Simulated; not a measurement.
## SiNH3ClOF: molecular dynamics (part 1 of 2)

SiNH3ClOF, computed with RKS BLYP-d3bj/6-31G*.

The geometry comes from this level: PBE0-D4/def2-TZVP. Figures and captions count atoms from 1; the log counts them from 0 in places.

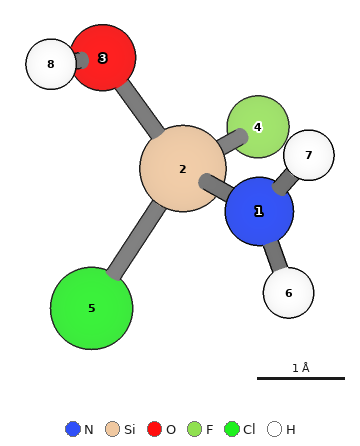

**Figure 1.** The structure as given in the input (ball-and-stick view, seen at an oblique angle; atoms are numbered from 1 in the order of the input).

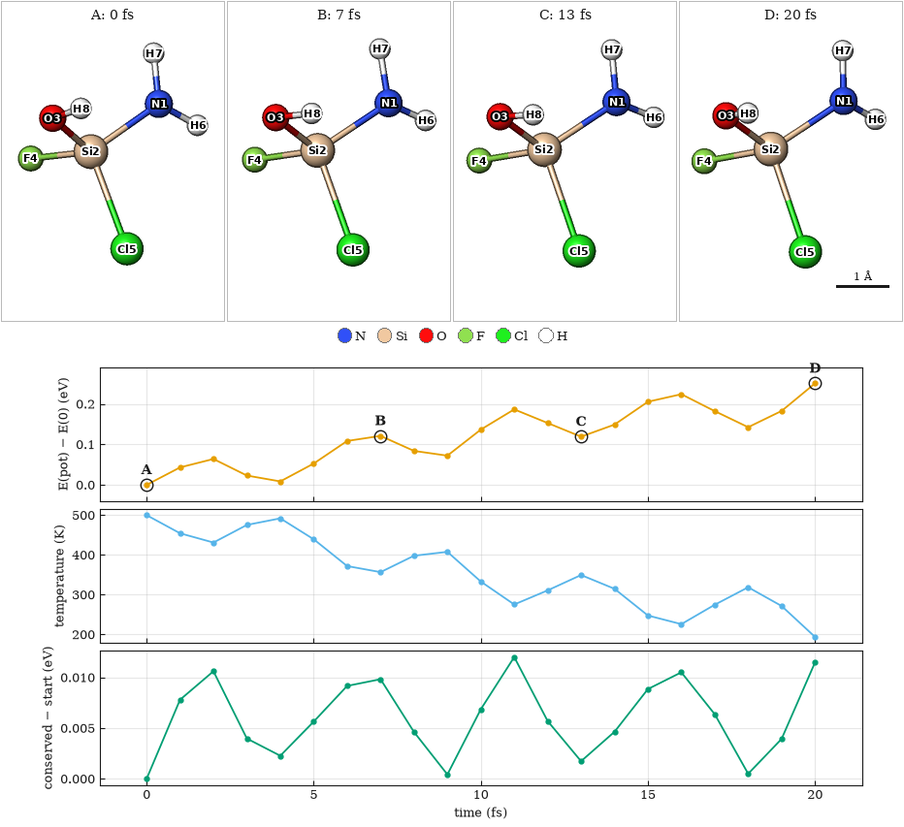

**Figure 2.** Frames of the molecular dynamics (ball-and-stick, seen at a tilt) above the curves, on which the letters mark them. The trajectory kept here has 21 frames over 20 fs. The temperature starts at 500 K, ranges from 194 to 500 K and averages 283 K over the second half. The potential energy ends 0.251 eV above its first value. The conserved quantity stays within 0.012 eV. After an unweighted best fit of the last frame on the first, the root-mean-square displacement is 0.18 Å, and H6 has moved furthest (0.29 Å).

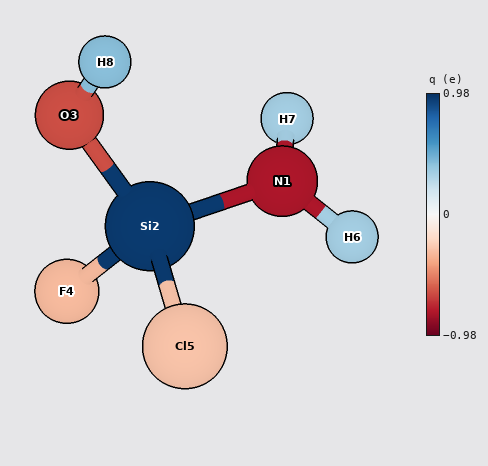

**Figure 3.** Mulliken charges, as the colour of each atom (ball-and-stick view, seen at a tilt; atoms are numbered from 1 in the order of the input). By element: N −0.79, Si +0.94, O −0.63, F −0.31, Cl −0.28 and H +0.33 to +0.41 e.

The input and output of the run follow.

### Input file
```yaml
crystal:
  periodic: [false, false, false]
  atoms:
    - {symbol: N, position_ang: [-0.731282, 0.739166, 0.597377]}
    - {symbol: Si, position_ang: [0.242615, -0.124384, -0.475791]}
    - {symbol: O, position_ang: [0.465195, -1.655750, 0.009021]}
    - {symbol: F, position_ang: [-0.349306, -0.283569, -1.935601]}
    - {symbol: Cl, position_ang: [1.981518, 0.922691, -0.663329]}
    - {symbol: H, position_ang: [-0.683331, 1.743200, 0.640719]}
    - {symbol: H, position_ang: [-1.633673, 0.387964, 0.874410]}
    - {symbol: H, position_ang: [0.800466, -1.786219, 0.897292]}
basis:
  gaussian: {orbitals: "6-31G*"}
hamiltonian: {xc: {name: BLYP}, dispersion: d3bj}
md: {timestep: 1 fs, n_steps: 20, ensemble: nvt_nose_hoover, temperature: 500, initial_velocities: maxwell_boltzmann, seed: 37}
```

Launch command:
```bash
dft run in.yaml --threads 4 --pin off --events-out ev --progress --plain --max-ram 10444MiB
```

### Log
```
Functional definition: BLYP
  name "BLYP"
  cite "Becke, Phys. Rev. A 38, 3098 (1988) doi:10.1103/PhysRevA.38.3098"
  cite "Lee, Yang & Parr, Phys. Rev. B 37, 785 (1988) doi:10.1103/PhysRevB.37.785"
  parameter beta = 0.0042
  parameter a = 0.04918
  parameter b = 0.132
  parameter c = 0.2533
  parameter d = 0.349
  exchange = b88_x(beta = beta)
  correlation = lyp_c(a = a, b = b, c = c, d = d)
1008 factors; their error is unknown
mean field evaluation 1: about -26692.0831 eV, gradient 8.8e1 eV
mean field evaluation 2: about -26657.0944 eV, gradient 1.5e2 eV
mean field evaluation 4: about -26705.4280 eV, gradient 1.1e1 eV
mean field evaluation 8: about -26705.6252 eV, gradient 2.2e-1 eV
mean field evaluation 16: about -26705.5650 eV, gradient 6.2e-5 eV
mean field -26705.56502094 eV, -981.4114128373 hartree, gradient 6.2e-5 eV, S^2 0.000000; 0 other end points of the search recorded, 0 dependent functions left out
the calculation of the forces begins
reference -26705.56532394 eV, -981.4114239726 hartree; 29, 29 occupied and 60, 60 virtual orbitals, 1008 factors
md step     0: t =     0.00 fs  T =   500.0 K  F+E_penalty+E_count = -26705.95372423 eV  E_kin = 0.387780 eV  conserved = -26705.56594423 eV  (27 SCF iters)
these checks for a lower state are left out or cut short: starts, cluster_reference, orbital_swaps, neighbouring_geometries, increment
1008 factors; their error is unknown
mean field -26705.52190786 eV, -981.4098284610 hartree, gradient 5.1e-6 eV, S^2 0.000000; 0 other end points of the search recorded, 0 dependent functions left out
[... from here on the field's lines of each further geometry are left out, up to the last ...]
md step     1: t =     1.00 fs  T =   454.4 K  F+E_penalty+E_count = -26705.91058036 eV  E_kin = 0.352439 eV  conserved = -26705.55814214 eV  (30 SCF iters, 3 dispersion substeps)
md step     2: t =     2.00 fs  T =   431.2 K  F+E_penalty+E_count = -26705.88971741 eV  E_kin = 0.334393 eV  conserved = -26705.55533226 eV  (30 SCF iters, 3 dispersion substeps)
md step     3: t =     3.00 fs  T =   475.4 K  F+E_penalty+E_count = -26705.93065061 eV  E_kin = 0.368703 eV  conserved = -26705.56197025 eV  (30 SCF iters, 3 dispersion substeps)
md step     4: t =     4.00 fs  T =   492.0 K  F+E_penalty+E_count = -26705.94516426 eV  E_kin = 0.381539 eV  conserved = -26705.56366879 eV  (30 SCF iters, 3 dispersion substeps)
md step     5: t =     5.00 fs  T =   439.4 K  F+E_penalty+E_count = -26705.90098647 eV  E_kin = 0.340751 eV  conserved = -26705.56030091 eV  (30 SCF iters, 3 dispersion substeps)
md step     6: t =     6.00 fs  T =   372.0 K  F+E_penalty+E_count = -26705.84521516 eV  E_kin = 0.288528 eV  conserved = -26705.55677946 eV  (30 SCF iters, 3 dispersion substeps)
md step     7: t =     7.00 fs  T =   356.8 K  F+E_penalty+E_count = -26705.83268929 eV  E_kin = 0.276704 eV  conserved = -26705.55611594 eV  (30 SCF iters, 3 dispersion substeps)
md step     8: t =     8.00 fs  T =   398.0 K  F+E_penalty+E_count = -26705.86977171 eV  E_kin = 0.308637 eV  conserved = -26705.56132085 eV  (30 SCF iters, 3 dispersion substeps)
md step     9: t =     9.00 fs  T =   407.8 K  F+E_penalty+E_count = -26705.88151611 eV  E_kin = 0.316258 eV  conserved = -26705.56551729 eV  (30 SCF iters, 3 dispersion substeps)
md step    10: t =    10.00 fs  T =   333.1 K  F+E_penalty+E_count = -26705.81707550 eV  E_kin = 0.258330 eV  conserved = -26705.55908258 eV  (30 SCF iters, 3 dispersion substeps)
md step    11: t =    11.00 fs  T =   275.5 K  F+E_penalty+E_count = -26705.76714766 eV  E_kin = 0.213635 eV  conserved = -26705.55392997 eV  (30 SCF iters, 3 dispersion substeps)
md step    12: t =    12.00 fs  T =   310.9 K  F+E_penalty+E_count = -26705.80086745 eV  E_kin = 0.241135 eV  conserved = -26705.56024651 eV  (32 SCF iters, 3 dispersion substeps)
md step    13: t =    13.00 fs  T =   349.5 K  F+E_penalty+E_count = -26705.83459595 eV  E_kin = 0.271031 eV  conserved = -26705.56420737 eV  (30 SCF iters, 3 dispersion substeps)
md step    14: t =    14.00 fs  T =   314.9 K  F+E_penalty+E_count = -26705.80475779 eV  E_kin = 0.244239 eV  conserved = -26705.56130685 eV  (31 SCF iters, 3 dispersion substeps)
md step    15: t =    15.00 fs  T =   247.7 K  F+E_penalty+E_count = -26705.74828066 eV  E_kin = 0.192120 eV  conserved = -26705.55708881 eV  (30 SCF iters, 3 dispersion substeps)
md step    16: t =    16.00 fs  T =   226.0 K  F+E_penalty+E_count = -26705.72965783 eV  E_kin = 0.175285 eV  conserved = -26705.55543664 eV  (30 SCF iters, 3 dispersion substeps)
md step    17: t =    17.00 fs  T =   274.8 K  F+E_penalty+E_count = -26705.77146366 eV  E_kin = 0.213118 eV  conserved = -26705.55957477 eV  (29 SCF iters, 3 dispersion substeps)
md step    18: t =    18.00 fs  T =   318.7 K  F+E_penalty+E_count = -26705.81119710 eV  E_kin = 0.247198 eV  conserved = -26705.56544566 eV  (29 SCF iters, 3 dispersion substeps)
md step    19: t =    19.00 fs  T =   271.7 K  F+E_penalty+E_count = -26705.77102368 eV  E_kin = 0.210696 eV  conserved = -26705.56200753 eV  (30 SCF iters, 3 dispersion substeps)
the calculation of the forces begins
reference -26705.33130458 eV, -981.4028239197 hartree; 29, 29 occupied and 60, 60 virtual orbitals, 1008 factors
1008 factors; their error is unknown
mean field evaluation 192: about -26705.3310 eV, gradient 1.0e-3 eV
mean field -26705.33099068 eV, -981.4028123839 hartree, gradient 1.0e-5 eV, S^2 0.000000; 1 other end points of the search recorded, 0 dependent functions left out
the calculation of the forces begins
reference -26705.33130458 eV, -981.4028239197 hartree; 29, 29 occupied and 60, 60 virtual orbitals, 1008 factors
md step    20: t =    20.00 fs  T =   193.9 K  F+E_penalty+E_count = -26705.70296921 eV  E_kin = 0.150387 eV  conserved = -26705.55446217 eV  (28 SCF iters, 3 dispersion substeps)
Total energy: -26705.70328311 eV, -981.4164938785 hartree
Atom 0 at    -0.774624     0.809319     0.713164 Å, force     2.092093     1.228257    -1.920652 eV/Å
Atom 1 at     0.186806    -0.100768    -0.442000 Å, force     0.660719    -1.172906    -0.245927 eV/Å
Atom 2 at     0.428684    -1.747569    -0.030542 Å, force    -1.354867     1.901864    -1.654865 eV/Å
Atom 3 at    -0.285258    -0.350318    -1.996601 Å, force    -0.240748     0.567024     0.911217 eV/Å
Atom 4 at     2.026113     0.955233    -0.686864 Å, force    -0.721327    -0.278142     0.260572 eV/Å
Atom 5 at    -0.921901     1.834783     0.564628 Å, force     0.279859    -0.964666     0.081707 eV/Å
Atom 6 at    -1.546174     0.404212     1.154435 Å, force    -1.734630    -1.045125     0.867725 eV/Å
Atom 7 at     0.912777    -1.955930     0.748266 Å, force     1.018901    -0.236305     1.700223 eV/Å
Dipole moment:    -0.419387     0.131045     0.634926 e Å
```

### Trajectory as extended XYZ (Å, eV, eV/Å), 21 frames, from step=0 to step=20
```
8
Properties=species:S:1:pos:R:3:forces:R:3 step=0 time_fs=0.0 energy=-26705.95372 temperature=500.0
N    -0.7313    0.7392    0.5974    0.0568   0.0971   0.4234
Si    0.2426   -0.1244   -0.4758    0.0318   0.2824   0.2354
O     0.4652   -1.6558    0.0090   -0.1390  -1.0101  -0.4502
F    -0.3493   -0.2836   -1.9356   -0.4671  -0.1254  -1.1602
Cl    1.9815    0.9227   -0.6633    0.7308   0.4619  -0.0424
H    -0.6833    1.7432    0.6407    0.0117   0.5998   0.0294
H    -1.6337    0.3880    0.8744   -0.5310  -0.2097   0.1465
H     0.8005   -1.7862    0.8973    0.3060  -0.0959   0.8181
8
Properties=species:S:1:pos:R:3:forces:R:3 step=1 time_fs=1.0 energy=-26705.91058 temperature=454.4
N    -0.7358    0.7451    0.6041    1.2668   1.3447  -0.0230
Si    0.2403   -0.1252   -0.4723   -0.0115   0.5006   0.0804
O     0.4629   -1.6603    0.0036   -0.5408  -0.7774  -1.3606
F    -0.3446   -0.2879   -1.9379   -0.4552  -0.0796  -1.0436
Cl    1.9833    0.9240   -0.6648    0.6520   0.4046  -0.0180
H    -0.6980    1.7750    0.6465   -0.0555  -0.5252  -0.0290
H    -1.6053    0.3765    0.8810   -1.5829  -0.5529   0.5171
H     0.8005   -1.7596    0.8745    0.7271  -0.3148   1.8768
8
Properties=species:S:1:pos:R:3:forces:R:3 step=2 time_fs=2.0 energy=-26705.88972 temperature=431.2
N    -0.7395    0.7520    0.6109    1.6318   1.9313  -0.2308
Si    0.2379   -0.1258   -0.4688   -0.0621   0.6986  -0.0795
O     0.4603   -1.6653   -0.0027   -0.5176  -0.7311  -1.1593
F    -0.3401   -0.2922   -1.9407   -0.4362  -0.0319  -0.9099
Cl    1.9852    0.9254   -0.6662    0.5746   0.3506   0.0055
H    -0.7131    1.8018    0.6520   -0.0996  -1.2815  -0.0622
H    -1.5920    0.3597    0.8926   -1.8112  -0.5869   0.6309
H     0.8075   -1.7359    0.8696    0.7204  -0.3492   1.8051
8
Properties=species:S:1:pos:R:3:forces:R:3 step=3 time_fs=3.0 energy=-26705.93065 temperature=475.4
N    -0.7421    0.7601    0.6175    0.9932   1.5656  -0.1154
Si    0.2356   -0.1262   -0.4653   -0.1168   0.8599  -0.2260
O     0.4574   -1.6708   -0.0097   -0.0745  -0.7555   0.0538
F    -0.3359   -0.2965   -1.9440   -0.4123   0.0161  -0.7630
Cl    1.9873    0.9269   -0.6677    0.4986   0.3009   0.0280
H    -0.7292    1.8162    0.6569   -0.1176  -1.5105  -0.0693
H    -1.5961    0.3373    0.9102   -1.0571  -0.1733   0.3996
H     0.8213   -1.7156    0.8820    0.2866  -0.3031   0.6923
8
Properties=species:S:1:pos:R:3:forces:R:3 step=4 time_fs=4.0 energy=-26705.94516 temperature=492.0
N    -0.7440    0.7694    0.6240   -0.0050   0.4812   0.1308
Si    0.2332   -0.1263   -0.4619   -0.1727   0.9686  -0.3519
O     0.4544   -1.6767   -0.0166    0.4419  -0.7092   1.3784
F    -0.3318   -0.3009   -1.9476   -0.3850   0.0643  -0.6048
Cl    1.9896    0.9285   -0.6691    0.4218   0.2532   0.0499
H    -0.7465    1.8163    0.6612   -0.1182  -1.2000  -0.0559
H    -1.6103    0.3132    0.9316    0.0464   0.4366   0.0144
H     0.8380   -1.6982    0.9010   -0.2292  -0.2948  -0.5610
```

The run behind this (8 atoms in its input) took 17 s (wall time) on 4 threads of AMD EPYC 7R43. The host was shared, so the time is rough. The program was a development build.
